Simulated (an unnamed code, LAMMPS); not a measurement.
# Relaxing Na+ TFSI- in gamma-butyrolactone and tetrahydrofuran, from a frame at 400 K (107 atoms)

Aim: bring Na+ TFSI- in gamma-butyrolactone and tetrahydrofuran, from a frame at 400 K (107 atoms) to a nearby minimum of the energy and see what moves.

Method: Kohn-Sham DFT, r2SCAN+D4, PAW (set soft_2), plane waves, in the unnamed code.

**1. The starting structure**

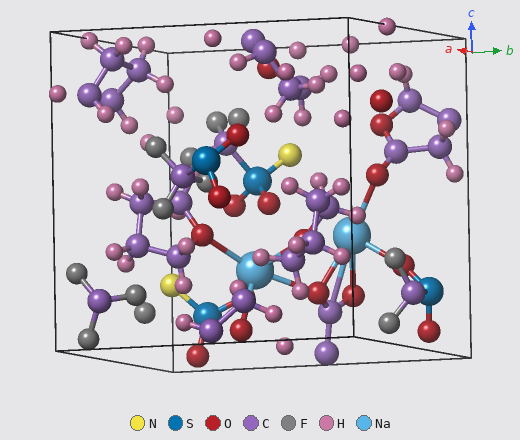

The starting structure, seen slightly off an axis (nitrogen yellow, sulfur blue, oxygen red, carbon purple, fluorine grey, hydrogen pink, sodium blue). Bonds to atoms that aren't drawn are left out. Some periodic images of atoms are drawn too.

The cell holds 107 atoms: 2 N, 4 S, 17 O, 28 C, 12 F, 42 H and 2 Na. Cell: a = 10.908 Å, b = 10.908 Å, c = 10.908 Å, α = 90.0°, β = 90.0°, γ = 90.0°. 3 gamma-butyrolactone, 3 tetrahydrofuran, 2 Na+, 2 TFSI- placed at random, at 1.38 g/cm³; overlaps pushed apart, then 10 ps at 550 K with Joung-Cheatham ions (J. Phys. Chem. B 112, 9020 (2008)); MMFF94 bonds, angles, torsions, charges and radii (Halgren, J. Comput. Chem. 17, 490 (1996)) in harmonic and 12-6 forms; charges of ions scaled by 0.8. Snapshot after 30 ps at 400 K and fixed volume.

What the set-up can't give: The network of contacts between molecules at the start is that of the classical potential that made the cell. The density was typed from a rule of thumb and may lie off the real one at this temperature. Only the Γ point is sampled, in a cell whose shortest periodic width is 11 Å.

**2. Single point at the start**

The forces at the start show how far the geometry lies from a minimum of this functional.

File input.yaml:

```yaml
crystal:
  lattice:
    - [10.90761, 0.0, 0.0]
    - [0.0, 10.90761, 0.0]
    - [0.0, 0.0, 10.90761]
  atoms:
    - { symbol: "N", position: [0.20108, 0.07906, 0.25556] }
    - { symbol: S, position: [0.16024, 0.18083, 0.15617] }
    - { symbol: O, position: [0.20386, 0.16281, 0.02994] }
    - { symbol: O, position: [0.15468, 0.30182, 0.21116] }
    [... 97 atom lines left out ...]
    - { symbol: H, position: [0.5965, 0.58529, 0.74415] }
    - { symbol: H, position: [0.56716, 0.71954, 0.83122] }
    - { symbol: H, position: [0.37506, 0.68561, 0.87925] }
    - { symbol: H, position: [0.37275, 0.59466, 0.74709] }
    - { symbol: Na, position: [0.16829, 0.67295, 0.38757] }
    - { symbol: Na, position: [0.37215, 0.42616, 0.27586] }
kpoints:
  mp_grid: { grid: [1, 1, 1] }
hamiltonian:
  xc: r2scan
  dispersion: d4
scf:
  occupations: { method: fixed }
output:
  forces: true
  stress: true
  populations: intrinsic
  dos:
    method: { smearing: { sigma: 0.08 } }
    de: 0.1
    projected: { site_lists: { C: [C], F: [F], H: [H], "N": ["N"], Na: [Na] } }
  eigenvalues: true
```

On the command line:

```
$ dft run input.yaml --threads 4 --pin off --max-ram 8192MiB --backend cpu --events-out ev --progress --plain --runs-dir out
```

Wall time 23 s (4 threads of Intel Xeon 6975P-C (Granite Rapids), shared host); peak memory 3.3 GiB; 86 s of CPU time.

The program notes that the dispersion model switches parameters near this geometry.

Read from the output:

```
free energy                                      : -34454.9980 eV
free energy per atom                             : -322.0093 eV/atom
SCF cycles                                       : 11
pressure                                         : 1.712 GPa
r.m.s. force component                           : 1.184 eV/Å
longest force                                    : 6.661 eV/Å
Fermi energy                                     : -0.3048 eV
gap (highest filled to lowest empty level) : 4.162 eV
```

The r.m.s. force component of 1.2 eV/Å and the pressure of 1.7 GPa set the starting point.

Length of the force by element:

| element | coordination | atoms | mean length of the force (eV/Å) | spread | least | most |
| --- | --- | --- | --- | --- | --- | --- |
| C | all | 28 | 2.62 | 1.20 | 1.18 | 6.66 |
| F | all | 12 | 1.21 | 0.611 | 0.263 | 2.21 |
| H | all | 42 | 0.994 | 0.597 | 0.128 | 3.90 |
| N | all | 2 | 2.01 | 0.795 | 1.21 | 2.80 |
| Na | all | 2 | 0.423 | 0.170 | 0.253 | 0.593 |
| O | all | 17 | 1.93 | 0.887 | 0.71 | 4.66 |
| S | all | 4 | 3.20 | 1.72 | 1.09 | 5.75 |

**3. Relaxation**

The atoms are relaxed in the fixed cell, aiming at the force tolerance of the input.

input.yaml, the sections that differ from step 2:

```yaml
output:
  forces: true
relax:
  f_tol: 0.05
  max_steps: 200
# crystal, kpoints, hamiltonian, scf: as in step 2
```

Run time: 12 min. Hardware: 4 threads; peak memory 3.1 GiB; 46 min of CPU time.

The steps of the relaxation (22 of 59):

| step | energy less that of the first step (eV) | largest force component (eV/Å) |
| --- | --- | --- |
| 1 | 0.0000 | 6.3126 |
| 4 | -6.5634 | 1.2048 |
| 7 | -7.0839 | 0.2877 |
| 9 | -7.2344 | 0.3189 |
| 12 | -7.3479 | 0.3423 |
| 15 | -7.4443 | 0.2880 |
| 18 | -7.5004 | 0.4382 |
| 20 | -7.5301 | 0.1720 |
| 23 | -7.5568 | 0.2211 |
| 26 | -7.5795 | 0.1607 |
| 29 | -7.5959 | 0.2683 |
| 31 | -7.6088 | 0.0837 |
| 34 | -7.6336 | 0.1535 |
| 37 | -7.6533 | 0.1759 |
| 40 | -7.6709 | 0.0996 |
| 42 | -7.6755 | 0.0703 |
| 45 | -7.6822 | 0.0565 |
| 48 | -7.6889 | 0.2505 |
| 51 | -7.7000 | 0.3760 |
| 53 | -7.7083 | 0.2114 |
| 56 | -7.7150 | 0.0903 |
| 59 | -7.7177 | 0.0359 |

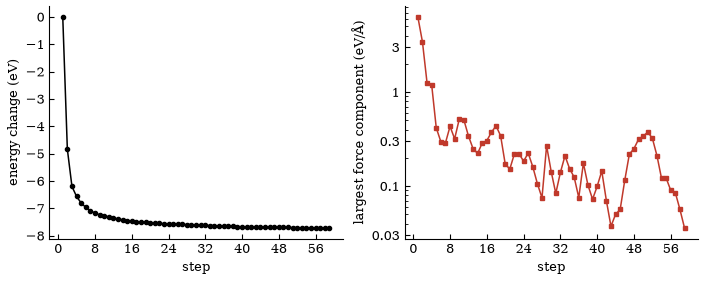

Energy and largest force along the relaxation.

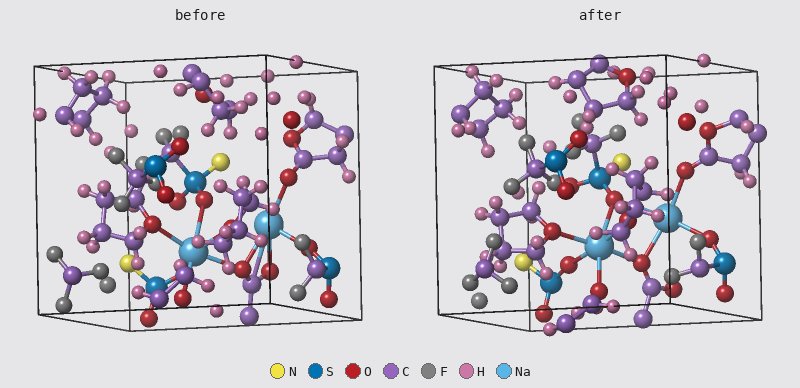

The structure before and after the relaxation, drawn at the same scale. Bonds to atoms that aren't drawn are left out.

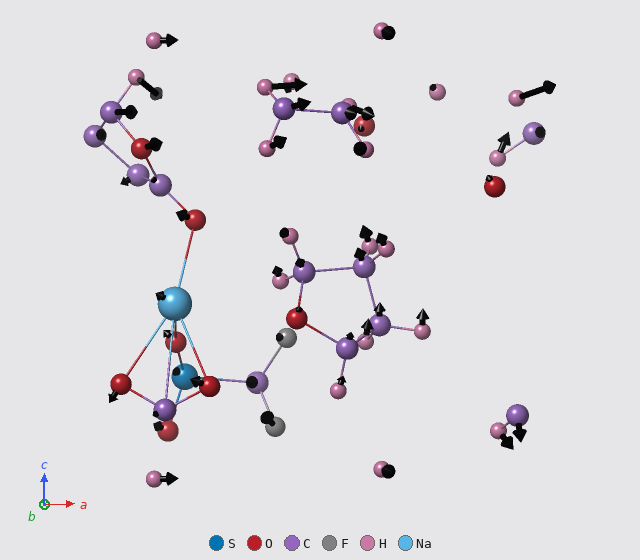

Displacements in the relaxation, scaled; the longest in the cell stands for 3.45 Å. Drawn is a slice 4 Å thick, seen along the normal of the ac plane. Bonds to atoms that aren't drawn are left out.

The atoms that moved most (Å):

| atom | dx | dy | dz | length |
| --- | --- | --- | --- | --- |
| H81 | 2.465 | 2.335 | 0.590 | 3.446 |
| H80 | 1.653 | 2.416 | -1.434 | 3.260 |
| H104 | 2.380 | 0.344 | 0.137 | 2.409 |
| H103 | 1.315 | -1.946 | -0.393 | 2.382 |
| C74 | 1.519 | 1.781 | -0.155 | 2.346 |
| H91 | 1.291 | 0.936 | -1.240 | 2.020 |
| H93 | -0.042 | 0.702 | -1.856 | 1.985 |
| H76 | -0.997 | -0.084 | -1.687 | 1.961 |

The relaxation changed the energy by -72.1 meV/atom, and atoms moved by 1.2 Å r.m.s., 3.4 Å at most.

**4. Local order after relaxation**

Bonds before and after, by the cutoffs listed below:

| pair | bonds before | bonds after | mean before (Å) | mean after (Å) | spread before (Å) | spread after (Å) |
| --- | --- | --- | --- | --- | --- | --- |
| H-C | 42 | 42 | 1.088 | 1.091 | 0.028 | 0.003 |
| C-C | 18 | 18 | 1.494 | 1.521 | 0.034 | 0.008 |
| C-O | 15 | 15 | 1.362 | 1.378 | 0.081 | 0.093 |
| C-F | 12 | 12 | 1.360 | 1.335 | 0.040 | 0.004 |
| C-S | 4 | 4 | 1.784 | 1.855 | 0.040 | 0.002 |
| O-S | 8 | 8 | 1.454 | 1.440 | 0.022 | 0.006 |
| O-Na | 11 | 11 | 2.482 | 2.374 | 0.185 | 0.085 |
| S-N | 4 | 4 | 1.596 | 1.575 | 0.038 | 0.006 |

Density 1.38 g/cm³, 12.13 Å³ an atom.

g(r), total and by pair (bins of 0.2 Å):

| r (Å) | total | H-H | H-C | H-O | H-F | H-S | H-N |
| --- | --- | --- | --- | --- | --- | --- | --- |
| 1.00 | 3.28 | 0.00 | 15.95 | 0.00 | 0.00 | 0.00 | 0.00 |
| 1.20 | 0.18 | 0.00 | 0.00 | 0.00 | 0.00 | 0.00 | 0.00 |
| 1.40 | 1.56 | 0.00 | 0.00 | 0.00 | 0.00 | 0.00 | 0.00 |
| 1.60 | 0.81 | 0.00 | 0.00 | 0.00 | 0.00 | 0.00 | 0.00 |
| 1.80 | 0.70 | 3.90 | 0.00 | 0.00 | 0.00 | 0.00 | 0.00 |
| 2.00 | 0.40 | 0.00 | 0.10 | 3.03 | 0.00 | 0.00 | 0.00 |
| 2.20 | 1.60 | 0.00 | 6.00 | 0.00 | 0.00 | 0.00 | 0.00 |
| 2.40 | 1.33 | 3.29 | 0.00 | 0.61 | 0.35 | 0.00 | 0.00 |
| 2.60 | 0.69 | 1.04 | 0.00 | 0.22 | 1.32 | 0.00 | 0.00 |
| 2.80 | 1.00 | 1.88 | 1.11 | 2.39 | 1.18 | 0.00 | 0.74 |
| 3.00 | 1.00 | 1.67 | 1.05 | 0.88 | 1.50 | 0.00 | 0.69 |
| 3.20 | 0.85 | 0.63 | 1.15 | 1.19 | 0.89 | 0.00 | 0.61 |
| 3.40 | 0.96 | 0.80 | 1.29 | 0.51 | 0.80 | 0.54 | 0.54 |
| 3.60 | 0.78 | 0.94 | 0.78 | 0.28 | 0.72 | 1.88 | 0.49 |
| 3.80 | 0.84 | 0.96 | 0.85 | 0.75 | 0.85 | 0.86 | 0.41 |
| 4.00 | 0.87 | 0.70 | 0.85 | 0.90 | 1.09 | 0.96 | 0.37 |
| 4.20 | 0.89 | 1.16 | 0.54 | 0.82 | 1.46 | 0.70 | 0.34 |
| 4.40 | 0.97 | 0.79 | 0.89 | 1.04 | 1.17 | 0.33 | 0.96 |
| 4.60 | 1.01 | 0.75 | 0.87 | 0.92 | 1.55 | 1.17 | 0.57 |
| 4.80 | 0.99 | 0.97 | 0.89 | 0.84 | 1.32 | 0.94 | 1.33 |
| 5.00 | 0.96 | 0.92 | 0.87 | 1.01 | 1.23 | 0.73 | 0.50 |
| 5.20 | 1.12 | 1.12 | 1.17 | 1.17 | 0.77 | 1.47 | 1.60 |
| 5.40 | 1.04 | 1.12 | 0.96 | 0.88 | 0.91 | 2.00 | 1.46 |

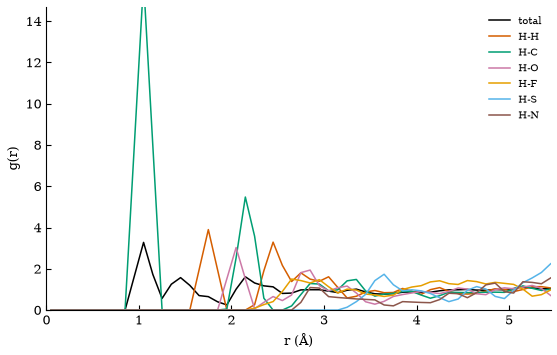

Pair distribution functions, lightly smoothed, with peaks cut at 14.

Bonds by pair of elements; cutoffs follow the first minimum of g(r), held within bounds set by covalent radii, and pairs that aren't listed don't count as bonded:

| pair A-B | cutoff (Å) | bonds | mean length (Å) | spread (Å) | shortest (Å) | B about A | A about B |
| --- | --- | --- | --- | --- | --- | --- | --- |
| H-C | 1.34 | 42 | 1.09 | 0.003 | 1.08 | 1 | 1.5 |
| C-C | 1.85 | 18 | 1.52 | 0.008 | 1.50 | 1.29 | 1.29 |
| C-O | 1.73 | 15 | 1.38 | 0.093 | 1.21 | 0.536 | 0.882 |
| C-F | 1.62 | 12 | 1.33 | 0.004 | 1.33 | 0.429 | 1 |
| C-S | 2.21 | 4 | 1.85 | 0.002 | 1.85 | 0.143 | 1 |
| O-S | 1.88 | 8 | 1.44 | 0.006 | 1.43 | 0.471 | 2 |
| O-Na | 2.98 | 11 | 2.37 | 0.085 | 2.27 | 0.647 | 5.5 |
| S-N | 1.98 | 4 | 1.57 | 0.006 | 1.57 | 1 | 2 |

How many atoms have how many bonded neighbours:

| element | mean | 1 | 2 | 3 | 4 | 5 | 6 |
| --- | --- | --- | --- | --- | --- | --- | --- |
| C | 3.89 | 0 | 0 | 3 | 25 | 0 | 0 |
| F | 1 | 12 | 0 | 0 | 0 | 0 | 0 |
| H | 1 | 42 | 0 | 0 | 0 | 0 | 0 |
| N | 2 | 0 | 2 | 0 | 0 | 0 | 0 |
| Na | 5.5 | 0 | 0 | 0 | 0 | 1 | 1 |
| O | 2 | 4 | 9 | 4 | 0 | 0 | 0 |
| S | 4 | 0 | 0 | 0 | 4 | 0 | 0 |

Bond angles, per cent of each kind in bins of 5°:

| angle (°) | C-C-H | O-Na-O | H-C-H | H-C-O | C-C-O |
| --- | --- | --- | --- | --- | --- |
| 75–80 | 0.0 | 12.0 | 0.0 | 0.0 | 0.0 |
| 80–85 | 0.0 | 4.0 | 0.0 | 0.0 | 0.0 |
| 85–90 | 0.0 | 16.0 | 0.0 | 0.0 | 0.0 |
| 90–95 | 0.0 | 32.0 | 0.0 | 0.0 | 0.0 |
| 95–100 | 0.0 | 4.0 | 0.0 | 0.0 | 0.0 |
| 100–105 | 0.0 | 4.0 | 0.0 | 0.0 | 6.7 |
| 105–110 | 7.6 | 4.0 | 90.5 | 100.0 | 53.3 |
| 110–115 | 87.9 | 0.0 | 9.5 | 0.0 | 20.0 |
| 115–120 | 4.5 | 0.0 | 0.0 | 0.0 | 0.0 |
| 120–125 | 0.0 | 0.0 | 0.0 | 0.0 | 0.0 |
| 125–130 | 0.0 | 0.0 | 0.0 | 0.0 | 20.0 |
| 130–135 | 0.0 | 4.0 | 0.0 | 0.0 | 0.0 |
| 135–140 | 0.0 | 0.0 | 0.0 | 0.0 | 0.0 |
| 140–145 | 0.0 | 0.0 | 0.0 | 0.0 | 0.0 |
| 145–150 | 0.0 | 4.0 | 0.0 | 0.0 | 0.0 |
| 150–155 | 0.0 | 0.0 | 0.0 | 0.0 | 0.0 |
| 155–160 | 0.0 | 4.0 | 0.0 | 0.0 | 0.0 |
| 160–165 | 0.0 | 4.0 | 0.0 | 0.0 | 0.0 |
| 165–170 | 0.0 | 0.0 | 0.0 | 0.0 | 0.0 |
| 170–175 | 0.0 | 8.0 | 0.0 | 0.0 | 0.0 |

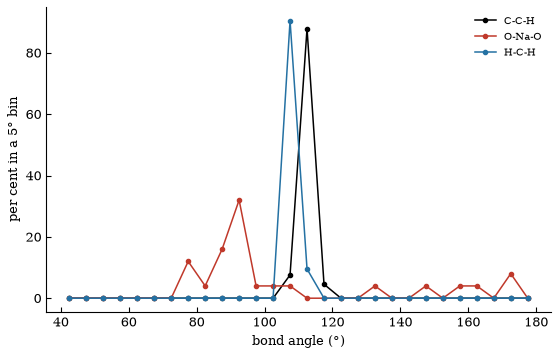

Distributions of the most common bond angles.

Bond angles (no mean is given where the spread exceeds 20°):

| angle | count | mean (°) | spread (°) |
| --- | --- | --- | --- |
| C-C-H | 66 | 112 | 1.9 |
| O-Na-O | 25 | - | - |
| H-C-H | 21 | 109 | 0.7 |
| H-C-O | 18 | 108 | 0.8 |
| C-C-O | 15 | 111 | 8.8 |

Bond length by coordination (bonds to H left out):

| element | coordination | atoms | mean bond length (Å) |
| --- | --- | --- | --- |
| C | 3 | 3 | 1.35 |
| C | 4 | 25 | 1.50 |
| Na | 5 | 1 | 2.34 |
| Na | 6 | 1 | 2.4 |
| O | 1 | 4 | 1.44 |
| O | 2 | 9 | 1.65 |
| O | 3 | 4 | 1.91 |

Rings of the network by King's shortest-path rule, up to 12 atoms, one path for each pair of neighbours; H, halogens, alkali and alkaline-earth atoms are left out, and the last column divides by all other atoms, bonded or not:

| ring size (atoms) | rings | per network atom |
| --- | --- | --- |
| 5 | 6 | 0.118 |

Counting bonds as in the table, 89 % of C atoms have 4, all F atoms have 1, all H atoms have 1 and all N atoms have 2 bonded neighbours. The C-C-H angle averages 112° with a spread of 1.9°. All rings counted have 5 atoms.

**5. Single point at the relaxed geometry**

One more single point at the end of the walk gives the fuller output and checks the residual forces.

File input.yaml:

```yaml
crystal:
  lattice:
    - [10.90761, 0.0, 0.0]
    - [0.0, 10.90761, 0.0]
    - [0.0, 0.0, 10.90761]
  atoms:
    - { symbol: "N", position: [0.18318, 0.05034, 0.26381] }
    - { symbol: S, position: [0.18111, 0.16592, 0.17587] }
    - { symbol: O, position: [0.21229, 0.14512, 0.04964] }
    - { symbol: O, position: [0.23838, 0.26615, 0.2392] }
    [... 97 atom lines left out ...]
    - { symbol: H, position: [0.5442, 0.47466, 0.76222] }
    - { symbol: H, position: [0.68774, 0.54112, 0.79518] }
    - { symbol: H, position: [0.59325, 0.71718, 0.89182] }
    - { symbol: H, position: [0.47199, 0.68013, 0.79059] }
    - { symbol: Na, position: [0.1153, 0.64773, 0.4184] }
    - { symbol: Na, position: [0.34154, 0.43912, 0.30147] }
kpoints:
  mp_grid: { grid: [1, 1, 1] }
hamiltonian:
  xc: r2scan
  dispersion: d4
scf:
  occupations: { method: fixed }
output:
  forces: true
  stress: true
  populations: intrinsic
  dos:
    method: { smearing: { sigma: 0.08 } }
    de: 0.1
    projected: { site_lists: { C: [C], F: [F], H: [H], "N": ["N"], Na: [Na] } }
  eigenvalues: true
  write_density: true
  write_potential: true
  volumetric_format: npy
  elf: true
```

It took 24 s on 4 threads; peak memory 3.3 GiB; 89 s of CPU time.

The program notes that the exchange-correlation potential is rough where the density is thin.

Numbers from this run:

```yaml
free_energy: -34462.7158 eV
free_energy_per_atom: -322.0815 eV/atom
scf_cycles: 11
pressure: -0.316 GPa
r_m_s_force_component: 0.00688 eV/Å
longest_force: 0.04235 eV/Å
fermi_energy: -0.501 eV
spacing_of_highest_filled_and_lowest_empty_level: 4.861 eV
```

(Continued in part 2 of 2.)

[Logs are printed without paths, hosts, clocks, repeated set-up lines and the standing remarks that a program may print on its own settings, such as how far it seeks lower states.]

[Hosts, paths, dates, database ids (printed as entryN), source tags and the programs' standing remarks are cut or masked in the printed files.]

[The MMFF94 radii named for the starting cell were scaled by 0.96; in molecules described by MMFF94, hydrogen bound to N, O or S took a small fixed 12-6 site in their place.]
